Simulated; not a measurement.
## The antisite Sb_Li (site 1) in Li5SbO5 (C2/m) at charge +2

One charge state (+2) of a antisite in Li5SbO5 (C2/m), run in a cell of 88 host atoms with 1 Li taken out and 1 Sb put in.

Main program and level: unnamed code; plane-wave PAW DFT, PBEsol; relaxation and single points of a defect supercell at fixed charge in a uniform background.

### Step 1. Set-up

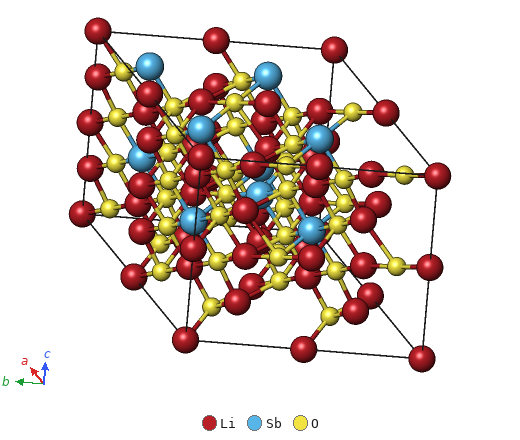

The cell as given, from a free direction (lithium red, antimony blue, oxygen yellow). Bonds to atoms that aren't drawn are left out. Some periodic images of atoms are drawn too.

The cell holds 88 atoms: 39 Li, 9 Sb and 40 O. Cell: a = 10.478 Å, b = 10.478 Å, c = 11.601 Å, α = 107.4°, β = 107.4°, γ = 45.2°. It derives from Li5SbO5 (space group C2/m). Nearest the centre at fractional (0.656, 0.656, 0.570): Sb81 at 0.00 Å, O73 at 2.00 Å, O66 at 2.05 Å, O44 at 2.05 Å, O87 at 2.07 Å, O85 at 2.22 Å, Li47 at 2.62 Å, Li25 at 2.62 Å. The cell carries charge +2.

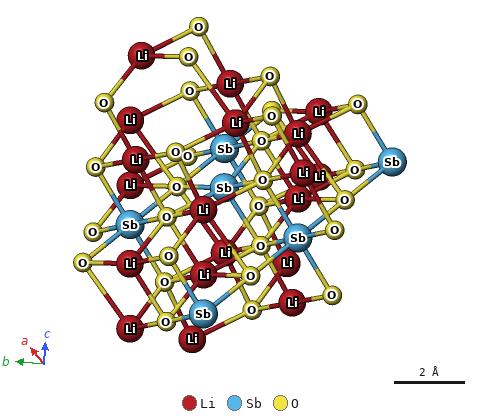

The atoms within 5 Å of the centre.

The host's dielectric constants go in as inputs: (3.28, 3.42, 3.24) for the electrons alone, principal values (10.17, 11.71, 14.19) with the ions, from a response run on this crystal (DFPT, PBEsol) at that run's own cell.

The cell's shortest repeat is 8.1 Å.

### Step 2. Relaxation, PBEsol

Each atom starts 0.05 Å or so off its site in a random direction: a symmetric start keeps its symmetry, and would miss off-centre moves and Jahn–Teller distortions. Forces are taken at one point at (¼, ¼, ¼). The cell holds 2 electrons fewer than the neutral one, with a uniform background that keeps it neutral on the whole.

Contents of qp2.relax/input.yaml:

```yaml
crystal:
  lattice:
    - [9.67252098, -4.02857631, -0.00426999]
    - [9.67252098, 4.02857631, -0.00426999]
    - [-3.76185093, 0.0, 10.97365032]
  atoms:
    - { symbol: Li, position: [0.14416166, 0.14416166, 0.32854629] }
    - { symbol: Li, position: [0.0, 0.0, 0.25] }
    - { symbol: Li, position: [0.34427385, 0.34427385, 0.43001391] }
    - { symbol: Li, position: [0.15572615, 0.15572615, 0.06998609] }
    - { symbol: Li, position: [0.35583834, 0.35583834, 0.17145371] }
    - { symbol: Sb, position: [0.0, 0.0, 0.0] }
    - { symbol: O, position: [0.07251339, 0.07251339, 0.41288109] }
    - { symbol: O, position: [0.25, 0.25, 0.0] }
    - { symbol: O, position: [0.42104472, 0.42104472, 0.34073076] }
    - { symbol: O, position: [0.07895528, 0.07895528, 0.15926924] }
    - { symbol: O, position: [0.42748661, 0.42748661, 0.08711891] }
    - { symbol: Li, position: [0.14416166, 0.14416166, 0.82854629] }
    - { symbol: Li, position: [0.0, 0.0, 0.75] }
    - { symbol: Li, position: [0.34427385, 0.34427385, 0.93001391] }
    - { symbol: Li, position: [0.15572615, 0.15572615, 0.56998609] }
    - { symbol: Li, position: [0.35583834, 0.35583834, 0.67145371] }
    - { symbol: Sb, position: [0.0, 0.0, 0.5] }
    - { symbol: O, position: [0.07251339, 0.07251339, 0.91288109] }
    - { symbol: O, position: [0.25, 0.25, 0.5] }
    - { symbol: O, position: [0.42104472, 0.42104472, 0.84073076] }
    - { symbol: O, position: [0.07895528, 0.07895528, 0.65926924] }
    - { symbol: O, position: [0.42748661, 0.42748661, 0.58711891] }
    - { symbol: Li, position: [0.14416166, 0.64416166, 0.32854629] }
    - { symbol: Li, position: [0.0, 0.5, 0.25] }
    - { symbol: Li, position: [0.34427385, 0.84427385, 0.43001391] }
    - { symbol: Li, position: [0.15572615, 0.65572615, 0.06998609] }
    - { symbol: Li, position: [0.35583834, 0.85583834, 0.17145371] }
    - { symbol: Sb, position: [0.0, 0.5, 0.0] }
    - { symbol: O, position: [0.07251339, 0.57251339, 0.41288109] }
    - { symbol: O, position: [0.25, 0.75, 0.0] }
    - { symbol: O, position: [0.42104472, 0.92104472, 0.34073076] }
    - { symbol: O, position: [0.07895528, 0.57895528, 0.15926924] }
    - { symbol: O, position: [0.42748661, 0.92748661, 0.08711891] }
    - { symbol: Li, position: [0.14416166, 0.64416166, 0.82854629] }
    - { symbol: Li, position: [0.0, 0.5, 0.75] }
    - { symbol: Li, position: [0.34427385, 0.84427385, 0.93001391] }
    - { symbol: Li, position: [0.15572615, 0.65572615, 0.56998609] }
    - { symbol: Li, position: [0.35583834, 0.85583834, 0.67145371] }
    - { symbol: Sb, position: [0.0, 0.5, 0.5] }
    - { symbol: O, position: [0.07251339, 0.57251339, 0.91288109] }
    - { symbol: O, position: [0.25, 0.75, 0.5] }
    - { symbol: O, position: [0.42104472, 0.92104472, 0.84073076] }
    - { symbol: O, position: [0.07895528, 0.57895528, 0.65926924] }
    - { symbol: O, position: [0.42748661, 0.92748661, 0.58711891] }
    - { symbol: Li, position: [0.64416166, 0.14416166, 0.32854629] }
    - { symbol: Li, position: [0.5, 0.0, 0.25] }
    - { symbol: Li, position: [0.84427385, 0.34427385, 0.43001391] }
    - { symbol: Li, position: [0.65572615, 0.15572615, 0.06998609] }
    - { symbol: Li, position: [0.85583834, 0.35583834, 0.17145371] }
    - { symbol: Sb, position: [0.5, 0.0, 0.0] }
    - { symbol: O, position: [0.57251339, 0.07251339, 0.41288109] }
    - { symbol: O, position: [0.75, 0.25, 0.0] }
    - { symbol: O, position: [0.92104472, 0.42104472, 0.34073076] }
    - { symbol: O, position: [0.57895528, 0.07895528, 0.15926924] }
    - { symbol: O, position: [0.92748661, 0.42748661, 0.08711891] }
    - { symbol: Li, position: [0.64416166, 0.14416166, 0.82854629] }
    - { symbol: Li, position: [0.5, 0.0, 0.75] }
    - { symbol: Li, position: [0.84427385, 0.34427385, 0.93001391] }
    - { symbol: Li, position: [0.65572615, 0.15572615, 0.56998609] }
    - { symbol: Li, position: [0.85583834, 0.35583834, 0.67145371] }
    - { symbol: Sb, position: [0.5, 0.0, 0.5] }
    - { symbol: O, position: [0.57251339, 0.07251339, 0.91288109] }
    - { symbol: O, position: [0.75, 0.25, 0.5] }
    - { symbol: O, position: [0.92104472, 0.42104472, 0.84073076] }
    - { symbol: O, position: [0.57895528, 0.07895528, 0.65926924] }
    - { symbol: O, position: [0.92748661, 0.42748661, 0.58711891] }
    - { symbol: Li, position: [0.64416166, 0.64416166, 0.32854629] }
    - { symbol: Li, position: [0.5, 0.5, 0.25] }
    - { symbol: Li, position: [0.84427385, 0.84427385, 0.43001391] }
    - { symbol: Li, position: [0.65572615, 0.65572615, 0.06998609] }
    - { symbol: Li, position: [0.85583834, 0.85583834, 0.17145371] }
    - { symbol: Sb, position: [0.5, 0.5, 0.0] }
    - { symbol: O, position: [0.57251339, 0.57251339, 0.41288109] }
    - { symbol: O, position: [0.75, 0.75, 0.0] }
    - { symbol: O, position: [0.92104472, 0.92104472, 0.34073076] }
    - { symbol: O, position: [0.57895528, 0.57895528, 0.15926924] }
    - { symbol: O, position: [0.92748661, 0.92748661, 0.08711891] }
    - { symbol: Li, position: [0.64416166, 0.64416166, 0.82854629] }
    - { symbol: Li, position: [0.5, 0.5, 0.75] }
    - { symbol: Li, position: [0.84427385, 0.84427385, 0.93001391] }
    - { symbol: Sb, position: [0.65572615, 0.65572615, 0.56998609] }
    - { symbol: Li, position: [0.85583834, 0.85583834, 0.67145371] }
    - { symbol: Sb, position: [0.5, 0.5, 0.5] }
    - { symbol: O, position: [0.57251339, 0.57251339, 0.91288109] }
    - { symbol: O, position: [0.75, 0.75, 0.5] }
    - { symbol: O, position: [0.92104472, 0.92104472, 0.84073076] }
    - { symbol: O, position: [0.57895528, 0.57895528, 0.65926924] }
    - { symbol: O, position: [0.92748661, 0.92748661, 0.58711891] }
  host:
    repeats: [2, 2, 2]
    atoms:
      - { symbol: Li, position: [0.28832333, 0.28832333, 0.65709259] }
      - { symbol: Li, position: [0.0, 0.0, 0.5] }
      # ... 9 more atoms of the perfect host
total_charge: 2
basis:
  ecutwfc: 420
  xc_grid: 2
hamiltonian:
  xc: pbesol
kpoints:
  mp_grid: { grid: [1, 1, 1], shift: [0.25, 0.25, 0.25] }
scf:
  occupations: { method: fixed }
  max_iter: 80
output:
  forces: true
  charged_corrections:
    epsilon: [3.28, 3.42, 3.24]
    static_epsilon: [[14.06, 0.0, 0.71], [0.0, 11.71, 0.0], [0.71, 0.0, 10.3]]
    defect_position: [0.655726, 0.655726, 0.569986]
relax:
  f_tol: 0.02
  max_steps: 80
  random_displacement: { amplitude: 0.05, seed: 3038 }
checkpoint:
  write: "../qp2.relax.run"
  compress: false
  write_wavefunctions: true
  write_every: 100000
```

Started as:

```sh
dft run input.yaml --threads 4 --pin off --max-ram 7536MiB --backend cpu --events-out ev --progress --plain --runs-dir out
```

Numbers of over 12 decimals in the logs are rounded to 6 here.

The log of the run:

```text
[... repeated set-up lines and file paths are left out, and long positions are rounded to six places ...]
Engine: dft, aarch64-unknown-linux-gnu
Pseudopotentials: kind: paw
Pseudopotential: Li, paw, valence charge 3, recommended cutoff 420 eV (normal), Li.paw
Pseudopotential: Sb, paw, valence charge 15, recommended cutoff 420 eV (normal), Sb.paw
Pseudopotential: O, paw, valence charge 6, recommended cutoff 420 eV (normal), O.paw
Functional definition: PBEsol
  exchange = pbesol_x
  correlation = pbesol_c
Crystal: 88 atoms, lattice volume = 855.080 Å³
Basis set: ecut = 420 eV, 16739 PW (Γ), exchange–correlation on 144×144×160 points (8 copies of the dense FFT grid, shifted against one another)
Bands: 333, of which v1, the nominal top of the filled ones, is band 245 counted from 1 (244 counted from 0)
Symmetry: 1 space group operations
k-points: 1
Non-local potential: Li, projectors of the file, l = 0: 3, l = 1: 2, l = 2: 1
Non-local potential: Sb, projectors of the file, l = 0: 2, l = 1: 2, l = 2: 2, l = 3: 2
Non-local potential: O, projectors of the file, l = 0: 2, l = 1: 2, l = 2: 1
PAW form: soft (Blöchl's): semilocal exchange-correlation on the pseudo side does not see the compensation charge
PAW frozen core: Sb, regenerated for the run's functional, and the local potential with it (the file was generated under x = pbe(κ = 0.804, μ = 0.219515), c = pbe(β = 0.066725))
PAW frozen core: O, regenerated for the run's functional, and the local potential with it (the file was generated under x = pbe(κ = 0.804, μ = 0.219515), c = pbe(β = 0.066725))
PAW one-centre angular grid: Li, 110 points (default); XC on 64 Gauss nodes
PAW one-centre angular grid: Sb, 590 points (default); XC on 64 Gauss nodes
PAW one-centre angular grid: O, 110 points (default); XC on 64 Gauss nodes
Initial density: superposition of atomic densities (neutral atoms scaled as one to the charged cell's electrons: chi_scale 0, normalization atom), corrected by the library's trained network
Initial wavefunctions: pseudopotential atomic-orbital guess
Functional: x = pbesol(κ = 0.804, μ = 0.123457), c = pbesol(β = 0.046)
SCF iter   1: F=—  HF=-88096.602324 eV  |F-HF|=—  |Δ(HF+E_count)|=         —  Δρ=8.93e-3  dr2=9.26e-1  ethr=1.77e-3  ⟨swp⟩=4.0  Hψ=1115  notcnv=0  defer=85
preconditioner: auto → Resta (q_TF=auto, 2.487 Å⁻¹)  ε∞=3.3  [insulator: Δε(μ)=2.013 eV  Ē_g=15.177 eV  n_scr=214 (ndim 8)  ℏωp=22.8 eV  f_vac=0.081  ε∞_Penn≈3.3]
SCF iter   2: F=—  HF=-88096.332019 eV  |F-HF|=—  |Δ(HF+E_count)|=   2.70e-1  Δρ=3.26e-3  dr2=1.42e-1  ethr=1.89e-4  ⟨swp⟩=3.0  Hψ=503  notcnv=0  defer=86
SCF iter   3: F=—  HF=-88096.290348 eV  |F-HF|=—  |Δ(HF+E_count)|=   4.17e-2  Δρ=1.58e-3  dr2=3.76e-2  ethr=2.90e-5  ⟨swp⟩=2.0  Hψ=412  notcnv=0  defer=86
SCF iter   4: F=—  HF=-88096.281648 eV  |F-HF|=—  |Δ(HF+E_count)|=   8.70e-3  Δρ=7.81e-4  dr2=6.13e-3  ethr=7.66e-6  ⟨swp⟩=3.0  Hψ=453  notcnv=0  defer=86
SCF iter   5: F=—  HF=-88096.280963 eV  |F-HF|=—  |Δ(HF+E_count)|=   6.85e-4  Δρ=3.43e-4  dr2=1.39e-3  ethr=1.25e-6  ⟨swp⟩=2.0  Hψ=504  notcnv=0  defer=86
SCF iter   6: F=—  HF=-88096.281291 eV  |F-HF|=—  |Δ(HF+E_count)|=   3.28e-4  Δρ=1.30e-4  dr2=1.87e-4  ethr=2.83e-7  ⟨swp⟩=2.0  Hψ=409  notcnv=0  defer=86
SCF iter   7: F=—  HF=-88096.281413 eV  |F-HF|=—  |Δ(HF+E_count)|=   1.22e-4  Δρ=1.02e-4  dr2=8.78e-5  ethr=3.81e-8  ⟨swp⟩=2.0  Hψ=410  notcnv=0  defer=86
SCF iter   8: F=-88096.281435 eV  HF=-88096.281429 eV  |F-HF|=6.19e-6  |Δ(HF+E_count)|=   1.54e-5  Δρ=2.43e-5  dr2=5.98e-6  ethr=2.04e-9  ⟨swp⟩=3.0  Hψ=1098  notcnv=0
SCF 1 converged in 8 iterations: F = -88096.281435 eV  dr2 = 5.98e-6
  greatest PAW one-centre occupation: 1.000 electrons in one spin orbital (limit 2), on the Li atom at site 36 (counted from 0), in its partial waves of l = 0
relax step   1: F+E_penalty+E_count = -88096.28143502 eV  Δ(F+E_penalty+E_count) = +0.000e0 eV  max|allowed force component| = 8.518e0 eV/Å  Δτ_max = 0.0000 Å  (8 SCF iters, dr2 threshold 1.00e-5 eV, accepted)
[... the SCF cycles and remarks between the steps are left out from here to the last step ...]
relax step   2: F+E_penalty+E_count = -88099.85687497 eV  Δ(F+E_penalty+E_count) = -3.575e0 eV  max|allowed force component| = 2.283e0 eV/Å  Δτ_max = 0.1952 Å  (7 SCF iters, dr2 threshold 1.00e-4 eV, accepted)
relax step   3: F+E_penalty+E_count = -88100.89451830 eV  Δ(F+E_penalty+E_count) = -1.038e0 eV  max|allowed force component| = 1.577e0 eV/Å  Δτ_max = 0.2000 Å  (7 SCF iters, dr2 threshold 1.00e-4 eV, accepted)
relax step   4: F+E_penalty+E_count = -88101.24760003 eV  Δ(F+E_penalty+E_count) = -3.531e-1 eV  max|allowed force component| = 1.112e0 eV/Å  Δτ_max = 0.1967 Å  (6 SCF iters, dr2 threshold 1.00e-4 eV, accepted)
relax step   5: F+E_penalty+E_count = -88101.28705422 eV  Δ(F+E_penalty+E_count) = -3.945e-2 eV  max|allowed force component| = 7.883e-1 eV/Å  Δτ_max = 0.1356 Å  (6 SCF iters, dr2 threshold 1.00e-4 eV, accepted)
relax step   6: F+E_penalty+E_count = -88101.30675761 eV  Δ(F+E_penalty+E_count) = -1.970e-2 eV  max|allowed force component| = 9.026e-1 eV/Å  Δτ_max = 0.2000 Å  (6 SCF iters, dr2 threshold 1.00e-4 eV, accepted)
relax step   7: F+E_penalty+E_count = -88101.41972254 eV  Δ(F+E_penalty+E_count) = -1.130e-1 eV  max|allowed force component| = 1.557e-1 eV/Å  Δτ_max = 0.1590 Å  (6 SCF iters, dr2 threshold 1.00e-4 eV, accepted)
relax step   8: F+E_penalty+E_count = -88101.42220847 eV  Δ(F+E_penalty+E_count) = -2.486e-3 eV  max|allowed force component| = 1.224e-1 eV/Å  Δτ_max = 0.0966 Å  (7 SCF iters, dr2 threshold 1.52e-6 eV, accepted)
relax step   9: F+E_penalty+E_count = -88101.42733806 eV  Δ(F+E_penalty+E_count) = -5.130e-3 eV  max|allowed force component| = 2.975e-2 eV/Å  Δτ_max = 0.0234 Å  (7 SCF iters, dr2 threshold 9.36e-7 eV, accepted)
relax step  10: F+E_penalty+E_count = -88101.43268848 eV  Δ(F+E_penalty+E_count) = -5.350e-3 eV  max|allowed force component| = 2.525e-2 eV/Å  Δτ_max = 0.0870 Å  (9 SCF iters, accepted)
relax step  11: F+E_penalty+E_count = -88101.40428673 eV  Δ(F+E_penalty+E_count) = +2.840e-2 eV  max|allowed force component| = 1.232e-1 eV/Å  Δτ_max = 0.1954 Å  (9 SCF iters, rejected (line search))
relax step  12: F+E_penalty+E_count = -88101.43358457 eV  Δ(F+E_penalty+E_count) = -8.961e-4 eV  max|allowed force component| = 8.249e-2 eV/Å  Δτ_max = 0.0977 Å  (9 SCF iters, accepted)
relax step  13: F+E_penalty+E_count = -88101.43655889 eV  Δ(F+E_penalty+E_count) = -2.974e-3 eV  max|allowed force component| = 3.013e-2 eV/Å  Δτ_max = 0.0138 Å  (5 SCF iters, dr2 threshold 4.90e-6 eV, accepted)
relax step  14: F+E_penalty+E_count = -88101.43429740 eV  Δ(F+E_penalty+E_count) = +2.261e-3 eV  max|allowed force component| = 1.398e-1 eV/Å  Δτ_max = 0.0297 Å  (8 SCF iters, rejected (line search))
relax step  15: F+E_penalty+E_count = -88101.43695111 eV  Δ(F+E_penalty+E_count) = -3.922e-4 eV  max|allowed force component| = 3.066e-2 eV/Å  Δτ_max = 0.0083 Å  (8 SCF iters, accepted)
relax step  16: F+E_penalty+E_count = -88101.43731744 eV  Δ(F+E_penalty+E_count) = -3.663e-4 eV  max|allowed force component| = 2.145e-2 eV/Å  Δτ_max = 0.0077 Å  (6 SCF iters, accepted)
SCF iter   1: F=—  HF=-88101.438292 eV  |F-HF|=—  |Δ(HF+E_count)|=         —  Δρ=7.25e-4  dr2=2.32e-3  ethr=6.74e-6  ⟨swp⟩=4.0  Hψ=593  notcnv=0  defer=86
SCF iter   2: F=—  HF=-88101.438031 eV  |F-HF|=—  |Δ(HF+E_count)|=   2.61e-4  Δρ=3.94e-4  dr2=7.81e-4  ethr=4.74e-7  ⟨swp⟩=1.0  Hψ=341  notcnv=0  defer=86
SCF iter   3: F=—  HF=-88101.437938 eV  |F-HF|=—  |Δ(HF+E_count)|=   9.25e-5  Δρ=1.67e-4  dr2=2.01e-4  ethr=1.59e-7  ⟨swp⟩=2.0  Hψ=409  notcnv=0  defer=83
SCF iter   4: F=—  HF=-88101.437861 eV  |F-HF|=—  |Δ(HF+E_count)|=   7.74e-5  Δρ=3.71e-5  dr2=6.24e-6  ethr=4.10e-8  ⟨swp⟩=2.0  Hψ=403  notcnv=0  defer=83
SCF iter   5: F=—  HF=-88101.437322 eV  |F-HF|=—  |Δ(HF+E_count)|=   5.39e-4  Δρ=1.56e-5  dr2=1.54e-6  ethr=1.27e-9  ⟨swp⟩=2.0  Hψ=495  notcnv=0  defer=83
SCF iter   6: F=—  HF=-88101.437322 eV  |F-HF|=—  |Δ(HF+E_count)|=   2.05e-7  Δρ=5.51e-6  dr2=2.02e-7  ethr=3.14e-10  ⟨swp⟩=2.0  Hψ=410  notcnv=0  defer=83
SCF iter   7: F=-88101.437322 eV  HF=-88101.437322 eV  |F-HF|=1.87e-8  |Δ(HF+E_count)|=   4.53e-8  Δρ=1.64e-6  dr2=1.99e-8  ethr=2.04e-11  ⟨swp⟩=4.0  Hψ=853  notcnv=0
SCF 17 converged in 7 iterations: F = -88101.437322 eV  dr2 = 1.99e-8
relax step  17: F+E_penalty+E_count = -88101.43732241 eV  Δ(F+E_penalty+E_count) = -4.972e-6 eV  max|allowed force component| = 1.381e-2 eV/Å  Δτ_max = 0.0230 Å  (7 SCF iters, accepted)
NSCF: frozen V_eff on 1 k-points
the band table was solved once a step of the walk had ended and its energy, with any forces and stress, was formed, with the checks that follow a solve (1532 applications of the Hamiltonian). They found nothing against the state; [...]
SCF converged after 7 iterations
Free energy (F): -88101.437322 eV
Harris-Foulkes:  -88101.437322 eV  (|F-HF|=1.87e-8)
Internal energy: -88101.437322 eV  (E = F + TS)
E sigma→0 (E₀):  -88101.437322 eV
Fermi energy:    5.622897 eV
--- Per-component energies (eV) ---
  E_band       = -5071.346958
  E_kinetic    = 9799.856866
  E_local      = -37546.502741  (includes V_loc(G=0)·N_el)
  E_nonlocal   = 3997.644686
  E_hartree    = 15164.420342
  E_xc         = -4592.798451
  E_vxc        = -5186.274070  (∫ρ·V_xc dr)
  E_paw        = -47436.844976  (= ΣΔE_a)
  E_vpaw       = -6465.008791  (= ΣTr[D̂ρ^β])
  E_aug_tail   = 0.098189  (compensation charges beyond the density's cutoff)
  E_ewald      = -27491.709467
  E_core_change = 4.398229  (= ΣΔE_core)
  E_smearing   = -0.000000  (= −TS)
  E_closure    = -0.000000  (closes the sum)
  E_deformation_potential = 33.623345  (in the stress; not in F)
  Σ components = -88101.437322   (vs F -88101.437322, Δ=0.00e0)
--- Forces (eV/Å), atoms counted from 1 ---
  atom   1  Li    -0.00022647    -0.00097384     0.00021888
  atom   2  Li    -0.00028861    -0.00024444    -0.00110378
  [... 22 atoms left out ...]
  atom  25  Li     0.00072107     0.00127560    -0.00001562
  [... 12 atoms left out ...]
  atom  38  Li     0.00090048     0.00202700     0.00216501
  [... 5 atoms left out ...]
  atom  44  O     -0.00199441     0.00085656     0.00065216
  [... 2 atoms left out ...]
  atom  47  Li     0.00011685     0.00014602    -0.00000639
  [... 12 atoms left out ...]
  atom  60  Li     0.00010803    -0.00269074     0.00127002
  [... 5 atoms left out ...]
  atom  66  O     -0.00354262    -0.00096533    -0.00002316
  [... 6 atoms left out ...]
  atom  73  O      0.00098188    -0.00053221     0.00459074
  [... 7 atoms left out ...]
  atom  81  Sb    -0.00450089    -0.00047493     0.01380756
  [... 3 atoms left out ...]
  atom  85  O     -0.00066912    -0.00001182    -0.00023466
  [... 1 atom left out ...]
  atom  87  O     -0.00016396     0.00099832    -0.00805996
  [... 1 atom left out ...]
  max |Σ_I F_I| component: 4.22e-5 eV/Å
--- Charged-cell corrections in eV (Makov–Payne, q = +2.000 e, ε = [[14.060, 0.000, 0.710], [0.000, 11.710, 0.000], [0.710, 0.000, 10.300]]) ---
  F (periodic)     = -88101.437322  (uncorrected; the corrections below are reported, never added to it)
  E_corr1          = +0.696501  (monopole, q²α_M/2ε̄L, of the cell on which ε is isotropic)
  F Makov-Payne    = -88100.740821  (F + E_corr1; no measured alignment; for a localised charge, not one spread in a band: unchecked)
  no potential alignment in this run, which stands beside a crystal: run the host's input off dft write-host-input, and read the two finished runs by dft place-levels (neither reads a slab, a wire or a sheet, whose cell leaves a vacuum)
--- Band table (eV) ---
  k-point 0: bands = ["-37.1727", "-37.1545", "-37.0210", "-37.0165", [... 325 left out ...] "17.5241", "17.5549", "17.6362", "17.6907"]
--- Relaxed structure (17 steps of the walk, 15 accepted, 0 SCFs on fresh bases) ---
  F+E_penalty+E_count = -88101.43732241 eV   max|allowed force component| = 1.381e-2 eV/Å
  atoms:
    - { symbol: Li, position: [0.141583, 0.139913, 0.320189] }
    - { symbol: Li, position: [0.003924, -0.006566, 0.246140] }
    [... 22 atoms left out ...]
    - { symbol: Li, position: [0.337723, 0.854273, 0.428120] }
    [... 12 atoms left out ...]
    - { symbol: Li, position: [0.322755, 0.873123, 0.678773] }
    [... 5 atoms left out ...]
    - { symbol: O, position: [0.413568, 0.939994, 0.583104] }
    [... 2 atoms left out ...]
    - { symbol: Li, position: [0.853247, 0.332582, 0.425324] }
    [... 12 atoms left out ...]
    - { symbol: Li, position: [0.869239, 0.335200, 0.684166] }
    [... 5 atoms left out ...]
    - { symbol: O, position: [0.937492, 0.415087, 0.581897] }
    [... 6 atoms left out ...]
    - { symbol: O, position: [0.586045, 0.593936, 0.448399] }
    [... 7 atoms left out ...]
    - { symbol: Sb, position: [0.674001, 0.673671, 0.619028] }
    [... 3 atoms left out ...]
    - { symbol: O, position: [0.739843, 0.739474, 0.493238] }
    [... 1 atom left out ...]
    - { symbol: O, position: [0.595290, 0.558644, 0.665691] }
    [... 1 atom left out ...]
```

Wall time 4.3 min (4 threads of Arm Neoverse V1, shared host); peak memory 1.9 GiB.

(Part 1 of 2 ends here.)

[Logs are printed without paths, hosts, clocks, repeated set-up lines and the standing remarks that a program may print on its own settings, such as how far it seeks lower states.]

[Hosts, paths, dates, database ids (printed as entryN), source tags and the programs' standing remarks are cut or masked in the printed files.]

[A defect's name tells the site on which it was built; relaxed atoms can leave that site.]

[For some hosts the program warned that the k-mesh of the response run may be too coarse for force constants and the static dielectric constant; such warnings are not shown here.]
